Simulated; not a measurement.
# WC (Qusongite, P-6m2): phonons up a ladder of methods

Wanted: the same phonon run on WC (Qusongite, P-6m2) at several levels of theory.

Main program and level: unnamed code; DFT PBEsol, scalar-relativistic, plane waves, PAW, in the first sound run; inputs show where later runs differ.

## 1. The starting structure

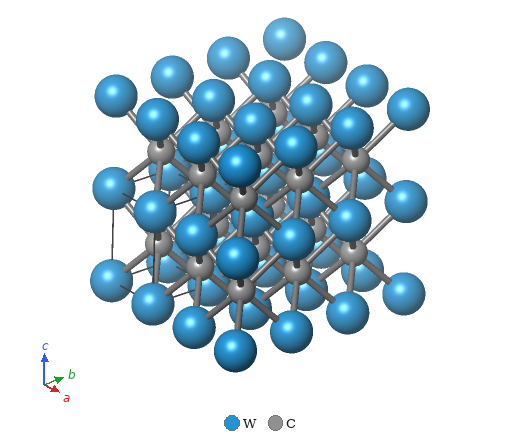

The starting structure, seen slightly off an axis (tungsten blue, carbon grey). 3×3×2 cells are drawn. Bonds to atoms that aren't drawn are left out. Some periodic images of atoms are drawn too.

## 2. Bringing the structure to rest

Harmonic phonons are second derivatives at a point where the forces vanish, and they are wanted at zero stress, so atoms and cell are relaxed first.

The input, input.yaml:

```yaml
crystal:
  lattice:
    - [2.9065, 0.0, 0.0]
    - [-1.45325, 2.5171028361, 0.0]
    - [0.0, 0.0, 2.8366]
  atoms:
    - { symbol: W, position: [0.0, 0.0, 0.0] }
    - { symbol: C, position: [0.6666666667, 0.3333333333, 0.5] }
kpoints:
  mp_grid: { grid: [18, 18, 14] }
hamiltonian:
  xc: pbesol
scf:
  occupations: { method: gaussian, width: 0.1 }
output:
  forces: true
  stress: true
  eigenvalues: true
relax:
  adjacent_minimum: "off"
  f_tol: 0.005
  max_steps: 80
  cell: { stress_tol: 0.05 }
```

Run with:

```bash
> dft run input.yaml --threads 4 --pin off --max-ram 16384MiB --backend cpu --events-out ev --progress --plain --runs-dir out
```

Numbers of over 12 decimals in the logs are rounded to 6 here.

Output:

```text
Engine: dft, aarch64-unknown-linux-gnu
Pseudopotentials: kind: paw
Pseudopotential: W, paw, valence charge 14, recommended cutoff 420 eV (normal), W.paw
Pseudopotential: C, paw, valence charge 4, recommended cutoff 420 eV (normal), C.paw
Functional definition: PBEsol
  exchange = pbesol_x
  correlation = pbesol_c
Crystal: 2 atoms, lattice volume = 20.752 Å³
Basis set: ecut = 420 eV, 405 PW (Γ), exchange–correlation on 40×40×40 points (8 copies of the dense FFT grid, shifted against one another)
Bands: 13, of which v1, the nominal top of the filled ones, is band 9 counted from 1 (8 counted from 0)
Symmetry: 12 space group operations
Space group: P-6m2 (ITA 187), of the structure as read, at distance tolerance 2.7e-5 Å
k-points: 296 of 4536 (time reversal used)
Non-local potential: W, projectors of the file, l = 0: 3, l = 1: 2, l = 2: 2, l = 3: 1
Non-local potential: C, projectors of the file, l = 0: 2, l = 1: 2, l = 2: 1
PAW form: soft (Blöchl's): semilocal exchange-correlation on the pseudo side does not see the compensation charge
PAW frozen core: W, regenerated for the run's functional, and the local potential with it (the file was generated under x = pbe(κ = 0.804, μ = 0.219515), c = pbe(β = 0.066725))
PAW frozen core: C, regenerated for the run's functional, and the local potential with it (the file was generated under x = pbe(κ = 0.804, μ = 0.219515), c = pbe(β = 0.066725))
PAW one-centre angular grid: W, 590 points (default); XC on 64 Gauss nodes
PAW one-centre angular grid: C, 110 points (default); XC on 64 Gauss nodes
Initial density: superposition of atomic densities (neutral atoms: chi_scale 0, normalization atom), corrected by the library's trained network
Initial wavefunctions: pseudopotential atomic-orbital guess
Functional: x = pbesol(κ = 0.804, μ = 0.123457), c = pbesol(β = 0.046)
SCF iter   1: F=—  HF=-10503.732470 eV  |F-HF|=—  |Δ(HF+E_count)|=         —  Δρ=1.21e-2  dr2=2.54e-2  ethr=1.77e-3  ⟨swp⟩=5.2  Hψ=18763  notcnv=0
preconditioner: auto → none  [metal: Δε(μ)=0.057 eV  Ē_g=10.074 eV  σ=0.100 eV  W_gap=0.31  n_scr=8 (ndim 8)  ℏωp=25.8 eV  f_vac=0.000  D(μ)=0.26/eV (n_scr^D=0)  sad-step TF]
SCF iter   2: F=—  HF=-10503.730921 eV  |F-HF|=—  |Δ(HF+E_count)|=   1.55e-3  Δρ=7.66e-3  dr2=1.19e-2  ethr=1.41e-4  ⟨swp⟩=1.0  Hψ=6216  notcnv=0
SCF iter   3: F=—  HF=-10503.728840 eV  |F-HF|=—  |Δ(HF+E_count)|=   2.08e-3  Δρ=8.47e-4  dr2=8.64e-5  ethr=6.60e-5  ⟨swp⟩=2.1  Hψ=5061  notcnv=0
SCF iter   4: F=—  HF=-10503.728799 eV  |F-HF|=—  |Δ(HF+E_count)|=   4.07e-5  Δρ=2.30e-4  dr2=4.33e-6  ethr=4.80e-7  ⟨swp⟩=2.1  Hψ=6057  notcnv=0
SCF iter   5: F=—  HF=-10503.728800 eV  |F-HF|=—  |Δ(HF+E_count)|=   8.54e-7  Δρ=4.19e-5  dr2=1.89e-7  ethr=2.40e-8  ⟨swp⟩=1.6  Hψ=4880  notcnv=0
SCF iter   6: F=-10503.728800 eV  HF=-10503.728800 eV  |F-HF|=5.53e-9  |Δ(HF+E_count)|=   1.20e-9  Δρ=7.11e-6  dr2=8.66e-9  ethr=5.56e-10  ⟨swp⟩=6.0  Hψ=17102  notcnv=0
SCF 1 converged in 6 iterations: F = -10503.728800 eV  dr2 = 8.66e-9
  greatest PAW one-centre occupation: 1.000 electrons in one spin orbital (limit 2), on the W atom at site 0 (counted from 0), in its partial waves of l = 0
relax step   1: F+E_penalty+E_count = -10503.72879966 eV  Δ(F+E_penalty+E_count) = +0.000e0 eV  max|allowed force component| = 1.850e-16 eV/Å  Δτ_max = 0.0000 Å  P = -3.528 GPa  Ω = 20.752 Å³  (6 SCF iters, dr2 threshold 1.00e-7 eV, accepted)
Crystal: 2 atoms, lattice volume = 20.472 Å³
Initial density: handed on by an earlier stage of this run
Initial wavefunctions: those handed on with the density
iter 1 solved again at ethr=1.09e-5 eV; its pass at ethr=3.10e-3 eV (dr2=1.96e-3 eV) is discarded
SCF iter   1: F=—  HF=-10503.731122 eV  |F-HF|=—  |Δ(HF+E_count)|=         —  Δρ=2.82e-3  dr2=1.88e-3  ethr=1.09e-5  ⟨swp⟩=2.0  Hψ=22066  notcnv=0
preconditioner: auto → none  [metal: Δε(μ)=0.069 eV  Ē_g=10.237 eV  σ=0.100 eV  W_gap=0.37  n_scr=8 (ndim 8)  ℏωp=26.0 eV  f_vac=0.000  D(μ)=0.24/eV (n_scr^D=0)]
SCF iter   2: F=—  HF=-10503.730720 eV  |F-HF|=—  |Δ(HF+E_count)|=   4.02e-4  Δρ=1.09e-3  dr2=2.97e-4  ethr=1.04e-5  ⟨swp⟩=1.7  Hψ=4570  notcnv=0
SCF iter   3: F=—  HF=-10503.730652 eV  |F-HF|=—  |Δ(HF+E_count)|=   6.84e-5  Δρ=1.21e-4  dr2=2.05e-6  ethr=1.65e-6  ⟨swp⟩=2.0  Hψ=4665  notcnv=0
SCF iter   4: F=—  HF=-10503.730643 eV  |F-HF|=—  |Δ(HF+E_count)|=   8.58e-6  Δρ=2.26e-5  dr2=3.88e-8  ethr=1.14e-8  ⟨swp⟩=2.2  Hψ=5240  notcnv=0
iter 5 did not close the SCF: its close was put off for the readings that it lacked (scf_convergence_deferred on its scf_iter line)
SCF iter   5: F=-10503.730643 eV  HF=-10503.730643 eV  |F-HF|=5.28e-11  |Δ(HF+E_count)|=   1.12e-8  Δρ=2.22e-6  dr2=2.61e-10  ethr=2.15e-10  ⟨swp⟩=2.3  Hψ=5990  notcnv=0
SCF iter   6: F=-10503.730643 eV  HF=-10503.730643 eV  |F-HF|=1.82e-12  |Δ(HF+E_count)|=  1.07e-10  Δρ=3.79e-7  dr2=8.15e-12  ethr=1.45e-12  ⟨swp⟩=1.0  Hψ=10769  notcnv=0
SCF 2 converged in 6 iterations: F = -10503.730643 eV  dr2 = 8.15e-12
relax step   2: F+E_penalty+E_count = -10503.73064334 eV  Δ(F+E_penalty+E_count) = -1.844e-3 eV  max|allowed force component| = 1.665e-16 eV/Å  Δτ_max = 0.0000 Å  P = +1.969 GPa  Ω = 20.472 Å³  energy of the carried Pulay correction = +5.239e-4 eV  (6 SCF iters, dr2 threshold 2.00e-7 eV, accepted)
Crystal: 2 atoms, lattice volume = 20.574 Å³
iter 1 solved again at ethr=9.71e-7 eV; its pass at ethr=3.10e-3 eV (dr2=1.75e-4 eV) is discarded
SCF iter   1: F=—  HF=-10503.731107 eV  |F-HF|=—  |Δ(HF+E_count)|=         —  Δρ=9.20e-4  dr2=1.82e-4  ethr=9.71e-7  ⟨swp⟩=2.0  Hψ=23515  notcnv=0
preconditioner: auto → none  [metal: Δε(μ)=0.068 eV  Ē_g=10.185 eV  σ=0.100 eV  W_gap=0.37  n_scr=8 (ndim 8)  ℏωp=25.9 eV  f_vac=0.000  D(μ)=0.25/eV (n_scr^D=0)]
SCF iter   2: F=—  HF=-10503.731059 eV  |F-HF|=—  |Δ(HF+E_count)|=   4.79e-5  Δρ=3.45e-4  dr2=2.64e-5  ethr=9.71e-7  ⟨swp⟩=2.1  Hψ=4913  notcnv=0
SCF iter   3: F=—  HF=-10503.731053 eV  |F-HF|=—  |Δ(HF+E_count)|=   5.93e-6  Δρ=5.00e-5  dr2=3.97e-7  ethr=1.47e-7  ⟨swp⟩=2.2  Hψ=4825  notcnv=0
iter 4 did not close the SCF: its close was put off for the readings that it lacked (scf_convergence_deferred on its scf_iter line)
SCF iter   4: F=-10503.731053 eV  HF=-10503.731053 eV  |F-HF|=3.27e-10  |Δ(HF+E_count)|=   5.35e-8  Δρ=7.59e-6  dr2=4.65e-9  ethr=2.20e-9  ⟨swp⟩=2.2  Hψ=5274  notcnv=0
iter 5 did not close the SCF: its close was put off for the readings that it lacked (scf_convergence_deferred on its scf_iter line)
SCF iter   5: F=-10503.731053 eV  HF=-10503.731053 eV  |F-HF|=1.27e-11  |Δ(HF+E_count)|=  6.98e-10  Δρ=7.95e-7  dr2=4.95e-11  ethr=2.59e-11  ⟨swp⟩=2.4  Hψ=5819  notcnv=0
SCF iter   6: F=-10503.731053 eV  HF=-10503.731053 eV  |F-HF|=7.28e-12  |Δ(HF+E_count)|=  3.64e-12  Δρ=1.70e-7  dr2=1.42e-12  ethr=1.00e-12  ⟨swp⟩=1.0  Hψ=9879  notcnv=0
SCF 3 converged in 6 iterations: F = -10503.731053 eV  dr2 = 1.42e-12
relax step   3: F+E_penalty+E_count = -10503.73105343 eV  Δ(F+E_penalty+E_count) = -4.101e-4 eV  max|allowed force component| = 2.035e-16 eV/Å  Δτ_max = 0.0000 Å  P = +0.054 GPa  Ω = 20.574 Å³  energy of the carried Pulay correction = +3.322e-4 eV  (6 SCF iters, dr2 threshold 2.00e-7 eV, accepted)
[...]
relax step   4: F+E_penalty+E_count = -10503.73112940 eV  Δ(F+E_penalty+E_count) = -7.598e-5 eV  max|allowed force component| = 1.850e-16 eV/Å  Δτ_max = 0.0000 Å  P = -0.067 GPa  Ω = 20.576 Å³  energy of the carried Pulay correction = +3.289e-4 eV  (6 SCF iters, dr2 threshold 2.00e-7 eV, accepted)
[...]
relax step   5: F+E_penalty+E_count = -10503.73113655 eV  Δ(F+E_penalty+E_count) = -7.147e-6 eV  max|allowed force component| = 1.388e-16 eV/Å  Δτ_max = 0.0000 Å  P = -0.000 GPa  Ω = 20.573 Å³  energy of the carried Pulay correction = +3.343e-4 eV  (7 SCF iters, dr2 threshold 6.57e-8 eV, accepted)
Initial wavefunctions: pseudopotential atomic-orbital guess (no wavefunctions were taken with the density)
iter 1 solved again at ethr=7.34e-8 eV; its pass at ethr=3.10e-3 eV (dr2=1.32e-5 eV) is discarded
SCF iter   1: F=—  HF=-10503.730824 eV  |F-HF|=—  |Δ(HF+E_count)|=         —  Δρ=3.92e-5  dr2=5.74e-8  ethr=7.34e-8  ⟨swp⟩=3.1  Hψ=29738  notcnv=0
preconditioner: auto → none  [metal: Δε(μ)=0.073 eV  Ē_g=10.185 eV  σ=0.100 eV  W_gap=0.39  n_scr=8 (ndim 8)  ℏωp=25.9 eV  f_vac=0.000  D(μ)=0.25/eV (n_scr^D=0)]
SCF iter   2: F=—  HF=-10503.730817 eV  |F-HF|=—  |Δ(HF+E_count)|=   6.78e-6  Δρ=1.90e-5  dr2=9.85e-9  ethr=3.19e-10  ⟨swp⟩=2.4  Hψ=6329  notcnv=0
SCF iter   3: F=—  HF=-10503.730817 eV  |F-HF|=—  |Δ(HF+E_count)|=   8.82e-9  Δρ=2.09e-6  dr2=1.12e-10  ethr=5.47e-11  ⟨swp⟩=2.4  Hψ=6490  notcnv=0
iter 4 did not close the SCF: its close was put off for the readings that it lacked (scf_convergence_deferred on its scf_iter line)
SCF iter   4: F=-10503.730817 eV  HF=-10503.730817 eV  |F-HF|=1.82e-12  |Δ(HF+E_count)|=  1.46e-10  Δρ=1.27e-7  dr2=1.67e-12  ethr=1.00e-12  ⟨swp⟩=2.0  Hψ=5334  notcnv=0
iter 5 did not close the SCF: its close was put off for the readings that it lacked (scf_convergence_deferred on its scf_iter line)
SCF iter   5: F=-10503.730817 eV  HF=-10503.730817 eV  |F-HF|=0.00e0  |Δ(HF+E_count)|=  1.82e-12  Δρ=2.79e-8  dr2=5.50e-14  ethr=1.00e-12  ⟨swp⟩=1.0  Hψ=3848  notcnv=0
iter 6 did not close the SCF: its close was put off for the readings that it lacked (scf_convergence_deferred on its scf_iter line)
SCF iter   6: F=-10503.730817 eV  HF=-10503.730817 eV  |F-HF|=3.64e-12  |Δ(HF+E_count)|=  1.82e-12  Δρ=4.71e-9  dr2=2.60e-15  ethr=1.00e-12  ⟨swp⟩=1.0  Hψ=3848  notcnv=0
iter 7 did not close the SCF: its close was put off for the readings that it lacked (scf_convergence_deferred on its scf_iter line)
SCF iter   7: F=-10503.730817 eV  HF=-10503.730817 eV  |F-HF|=0.00e0  |Δ(HF+E_count)|=  1.82e-12  Δρ=9.38e-10  dr2=1.68e-16  ethr=1.00e-12  ⟨swp⟩=1.0  Hψ=3848  notcnv=0
SCF iter   8: F=-10503.730817 eV  HF=-10503.730817 eV  |F-HF|=0.00e0  |Δ(HF+E_count)|=  1.82e-12  Δρ=2.38e-10  dr2=8.70e-18  ethr=1.00e-12  ⟨swp⟩=2.2  Hψ=10334  notcnv=0
SCF 6 converged in 8 iterations: F = -10503.730817 eV  dr2 = 8.70e-18
relax step   6: F+E_penalty+E_count = -10503.73081725 eV  Δ(F+E_penalty+E_count) = +3.193e-4 eV  max|allowed force component| = 1.573e-16 eV/Å  Δτ_max = 0.0000 Å  P = -0.016 GPa  Ω = 20.573 Å³  stress off target by 1.68e-2 GPa  SCF on the basis re-selected at this cell (its energy is not comparable with the rows above)  (8 SCF iters)
basis re-selected at this cell: Δ(F+E_penalty+E_count) = +3.193e-4 eV, ΔP = -0.016 GPa vs the last step (what re-selecting the basis moved, of the pressure what is left beyond the Pulay correction that the steps carried, after the strain that the cell walked since its last selection, with what the two solves' SCF thresholds leave and, on support functions, any second-order correction that the steps lacked; it is no m [...]
SCF converged after 8 iterations
Free energy (F): -10503.730817 eV
Harris-Foulkes:  -10503.730817 eV  (|F-HF|=0.00e0)
Internal energy: -10503.729565 eV  (E = F + TS)
E sigma→0 (E₀):  -10503.730191 eV
Entropy (-TS):   -0.001252 eV (-0.626 meV/atom)
Fermi energy:    20.641508 eV
--- Per-component energies (eV) ---
  E_band       = -57.157054
  E_kinetic    = 542.294549
  E_local      = -660.801091  (includes V_loc(G=0)·N_el)
  E_nonlocal   = 28.147140
  E_hartree    = 233.404997
  E_xc         = -314.673717
  E_vxc        = -300.233416  (∫ρ·V_xc dr)
  E_paw        = -8530.884250  (= ΣΔE_a)
  E_vpaw       = -133.374166  (= ΣTr[D̂ρ^β])
  E_aug_tail   = -0.000064  (compensation charges beyond the density's cutoff)
  E_ewald      = -1801.460022
  E_core_change = 0.242893  (= ΣΔE_core)
  E_smearing   = -0.001252  (= −TS)
  E_closure    = -0.000000  (closes the sum)
  Σ components = -10503.730817   (vs F -10503.730817, Δ=0.00e0)
--- Forces (eV/Å), atoms counted from 1 ---
  atom   1  W     -0.00000000     0.00000000     0.00000000
  atom   2  C     -0.00000000     0.00000000    -0.00000000
  max |Σ_I F_I| component: 4.26e-16 eV/Å
--- Stress (GPa, compression-positive) ---
       -0.016832      -0.000000       0.000000
       -0.000000      -0.016832       0.000000
        0.000000       0.000000      -0.015586
  P = ⅓ Tr σ = -0.0164 GPa (-0.164 kbar)
--- Band table (eV; the first three rows and the last of 296) ---
  k-point 0: bands = [... 5 lower, 16.2621, 17.2661, 17.2661, 20.7608, 23.9046, 23.9046, 26.3320, 26.3320]
  k-point 1: bands = [... 5 lower, 16.2061, 17.3237, 17.3237, 20.7378, 23.4556, 23.4556, 26.6032, 26.6032]
  k-point 2: bands = [... 5 lower, 15.9572, 17.4908, 17.4908, 20.8144, 22.5692, 22.5692, 26.9152, 26.9152]
  k-point 295: bands = [... 5 lower, 13.3297, 15.2104, 19.0623, 19.9844, 25.1006, 27.1493, 28.3472, 29.8350]
--- Relaxed structure (5 steps of the walk, 5 accepted, 1 SCFs on fresh bases) ---
  F+E_penalty+E_count = -10503.73081725 eV   max|allowed force component| = 1.573e-16 eV/Å   (the final SCF, on the basis selected at the relaxed cell)
  cell:  # Å, volume = 20.5729 Å³
    - [2.898410, -8.981484403557229e-19, 0]
    - [-1.449205, 2.510097, 0]
    - [0, 0, 2.827780]
  atoms:
    - { symbol: W, position: [-3.700743415524895e-17, 0, 0.0] }
    - { symbol: C, position: [0.666667, 0.333333, 0.5] }
```

Elapsed: 15 s, on 4 threads of Arm Neoverse V1, shared host; peak memory 0.42 GiB; 57 s of CPU time.

The steps of the relaxation:

| step | energy less that of the first step (eV) | largest force component (eV/Å) | pressure (GPa) | volume (Å³) |
| --- | --- | --- | --- | --- |
| 1 | 0.0000 | 0.0000 | -3.53 | 20.75 |
| 2 | -0.0018 | 0.0000 | 1.97 | 20.47 |
| 3 | -0.0023 | 0.0000 | 0.05 | 20.57 |
| 4 | -0.0023 | 0.0000 | -0.07 | 20.58 |
| 5 | -0.0023 | 0.0000 | 0.00 | 20.57 |
| 6* | -0.0020 | 0.0000 | -0.02 | 20.57 |

Relaxation steps marked * repeat the geometry before them on a plane-wave basis chosen anew for their cell, so energy and pressure can jump there.

Forces are held to the 12 operations that the run works with; a distortion that breaks them can't arise in this run.

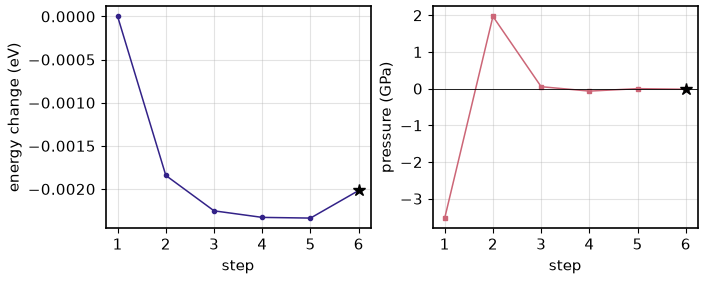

Energy and pressure along the relaxation. Stars mark steps on a basis chosen anew.

| conventional cell, symmetrised | before | after | change |
| --- | --- | --- | --- |
| a (Å) | 2.907 | 2.898 | -0.3 % |
| b (Å) | 2.907 | 2.898 | -0.3 % |
| c (Å) | 2.837 | 2.828 | -0.3 % |
| volume (Å³/atom) | 10.38 | 10.29 | -0.9 % |

The relaxed structure:

```xyz
2
Lattice="2.8984 0.0000 0.0000 -1.4492 2.5101 0.0000 0.0000 0.0000 2.8278" Properties=species:S:1:pos:R:3 pbc="T T T"
W     0.0000    0.0000    0.0000
C     1.4492    0.8367    1.4139
```

Numbers from this step:

```yaml
pressure: -0.01642 GPa
volume_per_atom: 10.29 Å³
gap_on_the_k_mesh: 0 eV
```

In this step the volume went from 10.38 to 10.29 Å³/atom.

## 3. Relaxing to small forces for the phonons

Phonons need a cell at rest on their own settings, so the relaxation is repeated with tight tolerances on forces and stress, using the mesh and the filling of the phonon run that follows.

The input, input.yaml:

```yaml
crystal:
  lattice:
    - [2.898410198, 0.0, 0.0]
    - [-1.449205099, 2.5100968621, 0.0]
    - [0.0, 0.0, 2.8277797076]
  atoms:
    - { symbol: W, position: [0.0, 0.0, 0.0] }
    - { symbol: C, position: [0.6666666667, 0.3333333333, 0.5] }
kpoints:
  mp_grid: { grid: [18, 18, 16] }
hamiltonian:
  xc: pbesol
scf:
  occupations: { method: methfessel_paxton, width: 0.2 }
output:
  forces: true
  stress: true
  eigenvalues: true
relax:
  adjacent_minimum: "off"
  f_tol: 0.001
  max_steps: 60
  cell: { stress_tol: 0.01 }
```

Output:

```text
[...]
Crystal: 2 atoms, lattice volume = 20.573 Å³
Basis set: ecut = 420 eV, 405 PW (Γ), exchange–correlation on 40×40×40 points (8 copies of the dense FFT grid, shifted against one another)
Bands: 13, of which v1, the nominal top of the filled ones, is band 9 counted from 1 (8 counted from 0)
Symmetry: 12 space group operations
[...]
k-points: 333 of 5184 (time reversal used)
[...]
k-point 332: bands = [... 5 lower, 13.3297, 15.2106, 19.0627, 19.9841, 25.0999, 27.1489, 28.3469, 29.8346]
--- Relaxed structure (1 steps of the walk, 1 accepted, 1 SCFs on fresh bases) ---
[...]
cell:  # Å, volume = 20.5729 Å³
    - [2.898410, 0.0, 0.0]
    - [-1.449205, 2.510097, 0.0]
    - [0.0, 0.0, 2.8277797076]
  atoms:
    - { symbol: W, position: [-3.700743415524894e-17, 0.0, 0.0] }
    - { symbol: C, position: [0.666667, 0.333333, 0.5] }
[key lines of the parts left out:]
SCF converged after 5 iterations
Free energy (F): -10503.729494 eV
Fermi energy:    20.640585 eV
P = ⅓ Tr σ = -0.0036 GPa (-0.036 kbar)
```

Elapsed: 5.8 s, on 4 threads; peak memory 0.42 GiB; 22 s of CPU time.

Little changed from the start: no atom moved by 0.005 Å and no cell edge by 0.1 %.

Numbers from this step:

* pressure: -0.003576 GPa

The forces vanish by symmetry and the pressure is -0.004 GPa, within the tolerances set. The cell now holds 10.29 Å³/atom.

(Continued in part 2 of 3.)

[Logs are printed without paths, hosts, clocks, repeated set-up lines and the standing remarks that a program may print on its own settings, such as how far it seeks lower states.]

[Hosts, paths, dates, database ids (printed as entryN), source tags and the programs' standing remarks are cut or masked in the printed files.]
